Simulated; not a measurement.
# MgH2 (Pbcn): N_H, q = 0, part 2 of 2

Wanted: the geometry of N_H at charge 0 in MgH2 (Pbcn), and the states that it brings. We take a cell of 96 host atoms with 1 H taken out and 1 N put in.

Plane-wave PAW DFT, LDA; relaxation and single points of a defect supercell.

So far. Step 2 (Geometry, LDA): Among the atoms that came to bonding distance: H33–N68 1.04 Å (from 2.75).

## (3) Single point on the relaxed structure

Level of this step: plane-wave PAW DFT, LDA; single point of a neutral defect supercell on the structure relaxed with LDA.

This run also reports how far each state near the gap is spread.

File q0.point/input.yaml:

```yaml
crystal:
  checkpoint: "../q0.relax.run"
  host: checkpoint
basis:
  ecutwfc: 420
  xc_grid: 2
hamiltonian:
  xc: lda
kpoints:
  mp_grid: { grid: [1, 1, 1], shift: [0.25, 0.25, 0.25] }
scf:
  occupations: { method: fixed }
  max_iter: 100
output:
  forces: true
  eigenvalues: true
  charged_corrections:
    epsilon: [4.33, 4.44, 4.44]
    static_epsilon: [11.73, 11.23, 11.76]
    defect_position: [0.636154, 0.445534, 0.540094]
  eigenstates: { localisation: true }
  populations: true
  band_densities: [{ bands: [v1, v1] }, { bands: [c1, c1] }]
  write_density: true
  write_potential: true
  volumetric_format: npy
  elf: true
checkpoint:
  write: "../q0.point.run"
  compress: false
  write_wavefunctions: false
  write_every: 100000
```

The run is started by

```bash
$ dft run input.yaml --threads 4 --pin off --max-ram 6594MiB --backend cpu --events-out ev --progress --plain --runs-dir out
```

Numbers of over 12 decimals in the logs are rounded to 6 here.

Output:

```text
[...]
crystal.checkpoint: the structure is that of <dir>, a `relax` run, at its step 22: its result, under lda at a charge of 0 e; 96 atoms read, 0 with a starting moment; no density is read with it (checkpoint.read); crystal.structure_sha256 for this input is
[...]
Crystal: 96 atoms, lattice volume = 914.455 Å³
Basis set: ecut = 420 eV, 17855 PW (Γ), exchange–correlation on 120×144×144 points (8 copies of the dense FFT grid, shifted against one another)
Bands: 290, of which v1, the nominal top of the filled ones, is band 194 counted from 1 (193 counted from 0)
Symmetry: 1 space group operations
[...]
k-points: 1
[...]
SCF iter   1: F=—  HF=-62230.070055 eV  |F-HF|=—  |Δ(HF+E_count)|=         —  Δρ=1.26e-2  dr2=9.58e-1  ethr=1.77e-3  ⟨swp⟩=5.0  Hψ=915  notcnv=0  defer=92
[...]
SCF iter   7: F=-62229.616006 eV  HF=-62229.616006 eV  |F-HF|=1.75e-10  |Δ(HF+E_count)|=   4.78e-7  Δρ=2.72e-6  dr2=8.20e-8  ethr=2.58e-11  ⟨swp⟩=19.0  Hψ=2815  notcnv=0
SCF 1 converged in 7 iterations: F = -62229.616006 eV  dr2 = 8.20e-8
[...]
SCF converged after 7 iterations
Free energy (F): -62229.616006 eV
[...]
Internal energy: -62229.616006 eV  (E = F + TS)
E sigma→0 (E₀):  -62229.616006 eV
Fermi energy:    2.629103 eV
[...]
--- Forces (eV/Å), atoms counted from 1 ---
  atom   1  Mg     0.00042579     0.00003188     0.00021571
  atom   2  Mg     0.00015934     0.00025797     0.00019266
  [... 30 atoms left out ...]
  atom  33  H      0.00012210     0.00096127     0.00096317
  [... 15 atoms left out ...]
  atom  49  Mg     0.00069604     0.00070871     0.00033108
  [... 5 atoms left out ...]
  atom  55  H     -0.00009353     0.00009170     0.00003805
  [... 6 atoms left out ...]
  atom  62  Mg     0.00002304    -0.00002426     0.00101649
  [... 2 atoms left out ...]
  atom  65  H      0.00060551     0.00016158     0.00027764
  [... 2 atoms left out ...]
  atom  68  N     -0.00073538     0.00125856     0.00072252
  [... 1 atom left out ...]
  atom  70  H      0.00031813    -0.00001568     0.00009433
  [... 10 atoms left out ...]
  atom  81  H      0.00016565     0.00027946    -0.00003842
  [... 5 atoms left out ...]
  atom  87  Mg    -0.00016781    -0.00165803    -0.00156026
  [... 8 atoms left out ...]
  atom  96  H     -0.00013420     0.00036876    -0.00138170
  max |Σ_I F_I| component: 6.85e-5 eV/Å
--- Band table (eV) ---
[...]
--- Löwdin populations: 96 sites ---
  site symbol       q [e]
     0     Mg      8.6012
     1     Mg      8.5815
  [... 30 atoms left out ...]
    32      H      0.8058
  [... 15 atoms left out ...]
    48     Mg      8.5657
  [... 5 atoms left out ...]
    54      H      1.6578
  [... 6 atoms left out ...]
    61     Mg      8.5536
  [... 2 atoms left out ...]
    64      H      1.6570
  [... 2 atoms left out ...]
    67      N      6.5130
  [... 1 atom left out ...]
    69      H      1.6541
  [... 10 atoms left out ...]
    80      H      1.6562
  [... 5 atoms left out ...]
    86     Mg      8.5587
  [... 8 atoms left out ...]
    95      H      1.6645
  spilling = 0.007978 (of n_electrons = 388.000000)
--- Band densities, each state counted as filled ---
  window                                       electrons  max residual (eV)  cut levels
  bands: [v1, v1]                               2.000000            7.5e-10           0
  bands: [c1, c1]                               2.000000             1.5e-4           0
```

Run time: 17 s. Hardware: 4 threads of Arm Neoverse V2, shared host; peak memory 1.5 GiB; 64 s of CPU time.

In the SCF lines HF is the Harris–Foulkes energy and dr2 the Hartree energy of the density residual, in eV; the loop may stop once dr2 is under the threshold and the program's other checks hold. Hψ counts applications of the Hamiltonian.

From eigenstates.tsv, first k-point; energies on the run's zero. The participation number counts the atoms that a state is spread over, of 96; bands count from 0.

| spin | band | energy (eV) | occupation | participation | largest share on | share |
| --- | --- | --- | --- | --- | --- | --- |
| both | 188 | 2.130 | 2.00 | 42.7 | N68 | 0.07 |
| both | 189 | 2.187 | 2.00 | 49.3 | H43 | 0.05 |
| both | 190 | 2.241 | 2.00 | 49.9 | H58 | 0.05 |
| both | 191 | 2.291 | 2.00 | 51.1 | H7 | 0.04 |
| both | 192 | 2.394 | 2.00 | 25.8 | H94 | 0.14 |
| both | 193 | 2.629 | 2.00 | 7.5 | N68 | 0.32 |
| both | 194 | 6.006 | 0.00 | 30.7 | Mg39 | 0.10 |
| both | 195 | 6.378 | 0.00 | 87.0 | H21 | 0.02 |
| both | 196 | 6.484 | 0.00 | 82.8 | Mg1 | 0.02 |
| both | 197 | 6.665 | 0.00 | 86.7 | H20 | 0.02 |
| both | 198 | 6.846 | 0.00 | 87.4 | H91 | 0.02 |

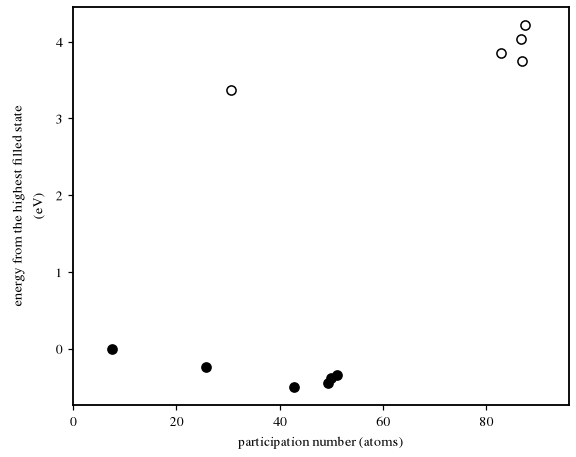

States next to the filling edge at the first k-point: energy against spread. Filled marks are occupied, open marks empty.

Under LDA at one point at (¼, ¼, ¼), the highest filled state is spread over 7 of 96 atoms, and the lowest empty one, 3.38 eV above it, is spread over 31 of 96 atoms.

Löwdin populations of the atoms near the centre, and their excess over far atoms of the same element, which can also hold differences between inequivalent host sites (the log counts sites from 0):

| atom | distance from the centre (Å) | electrons | excess |
| --- | --- | --- | --- |
| N68 | 0.96 | 6.513 | - |
| H33 | 1.59 | 0.806 | -0.858 |
| Mg87 | 1.86 | 8.559 | -0.023 |
| Mg62 | 1.88 | 8.554 | -0.028 |
| Mg49 | 1.89 | 8.566 | -0.016 |
| H65 | 2.41 | 1.657 | -0.006 |
| H81 | 2.47 | 1.656 | -0.007 |
| H70 | 2.55 | 1.654 | -0.009 |

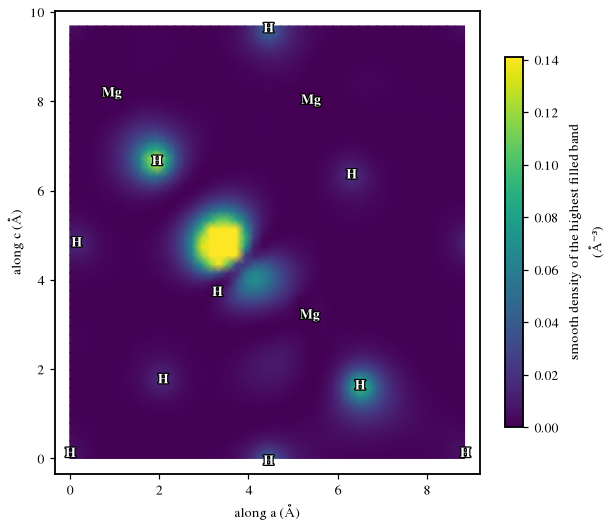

Smooth density of the highest filled band in the ac plane at fractional y = 0.447, through the centre, with atoms of H and Mg within 0.45 Å of it.

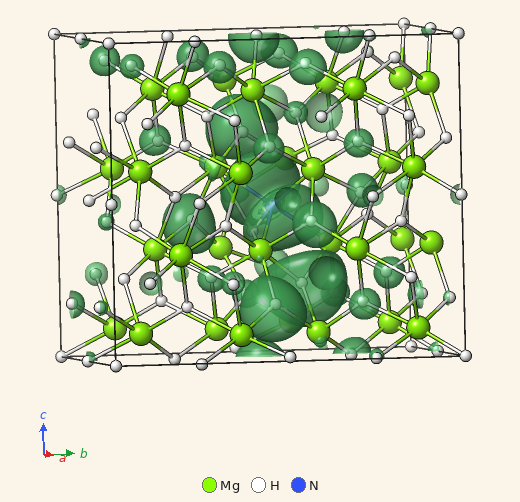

Surface of smooth density of the highest filled band = 0.0059 Å⁻³, which holds about 70 % of the integral of its size. Bonds to atoms that aren't drawn are left out.

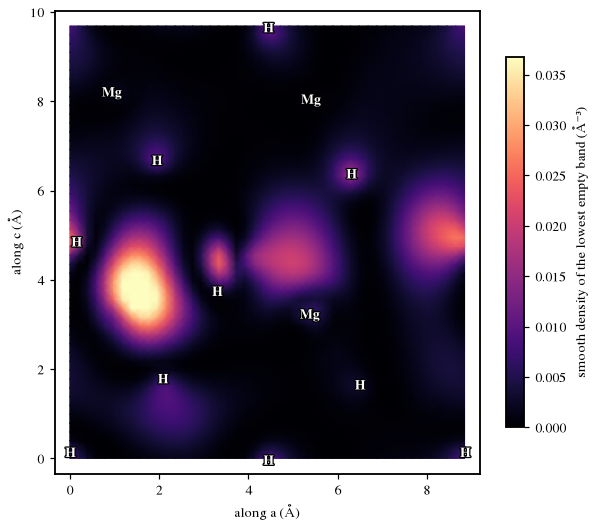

Smooth density of the lowest empty band in the ac plane at fractional y = 0.447, through the centre, with atoms of H and Mg within 0.45 Å of it.

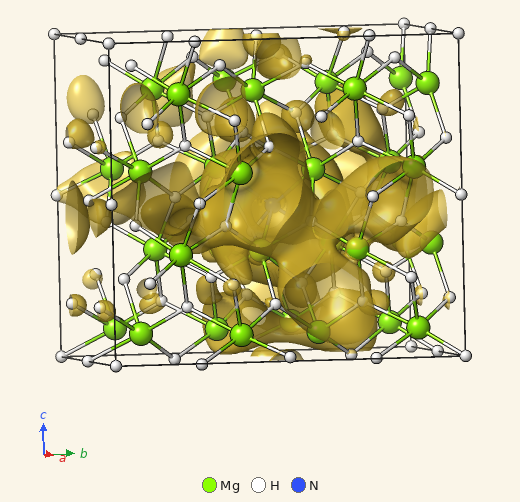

Surface of smooth density of the lowest empty band = 0.0027 Å⁻³, which holds about 70 % of the integral of its size. Bonds to atoms that aren't drawn are left out.

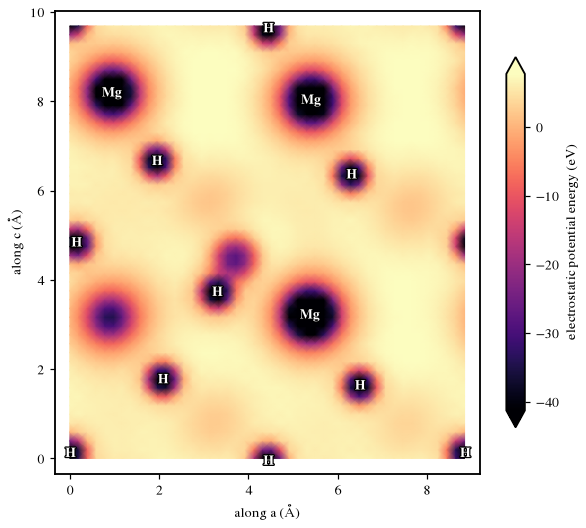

Electrostatic potential energy in the ac plane at fractional y = 0.447, through the centre, with atoms of H and Mg within 0.45 Å of it. With pseudopotentials it is smooth inside the atoms' cores, unlike the true potential.

From the caveats of place-levels on the LDA run of this state at one point at (¼, ¼, ¼), each cut to its opening words:

- charge 0: its alignment with the host at atomic sites is doubtful: a part of the defect, H at [0.3652, 0.5529, 0.4605], stands 2.75 Å off the defect's place or the [...]

## (4) Summary of results

| Property | Result |
| --- | --- |
| charge | 0 |
| total moment | none, the run has no spin polarisation |
| energy gained in the first finished relaxation of this state as set up | 5.94 eV, from the randomly displaced start |
| largest displacement from the ideal sites | 1.75 Å |
| neighbours of N68 | H 1.04, Mg 2.07, Mg 2.11, Mg 2.12, Mg 2.23, H 2.55 Å |
| move of N68 off its site | 0.95 Å |
| highest filled state at the first k-point | spread over 7 of 96 atoms |
| lowest empty state at the first k-point | 3.38 eV above it, spread over 31 of 96 atoms |

In words: At charge 0 the cell relaxes by 5.94 eV from its start (a figure that depends in part on that start) in its first finished relaxation; after the last one (LDA) atoms stand up to 1.75 Å from the ideal sites; at the first k-point the highest filled state is spread over 7 of 96 atoms and the lowest empty one lies 3.38 eV above it. place-levels (LDA) holds charge 0 at 0 μB (lowest) and 2 μB (2.74 eV over the lowest), and puts (0/−1) at 3.24 eV (no change of the lowest state) above the valence top, with a gap of 3.32 eV. The energy fell by 5.944 eV from the randomly displaced start; against the sites as typed, H33 ends farthest off, by 1.75 Å, once the mean shift is taken out. N68 ends 0.96 Å from where it was put, so the defect's name tells the start alone. Keep in mind: one k-point off the zone centre stands for the whole zone; the images are only 8.8 Å apart; LDA makes the gap too small and tends to spread out bound carriers.

[Logs are printed without paths, hosts, clocks, repeated set-up lines and the standing remarks that a program may print on its own settings, such as how far it seeks lower states.]

[Hosts, paths, dates, database ids (printed as entryN), source tags and the programs' standing remarks are cut or masked in the printed files.]

[A defect's name tells the site on which it was built; relaxed atoms can leave that site.]

[For some hosts the program warned that the k-mesh of the response run may be too coarse for force constants and the static dielectric constant; such warnings are not shown here.]
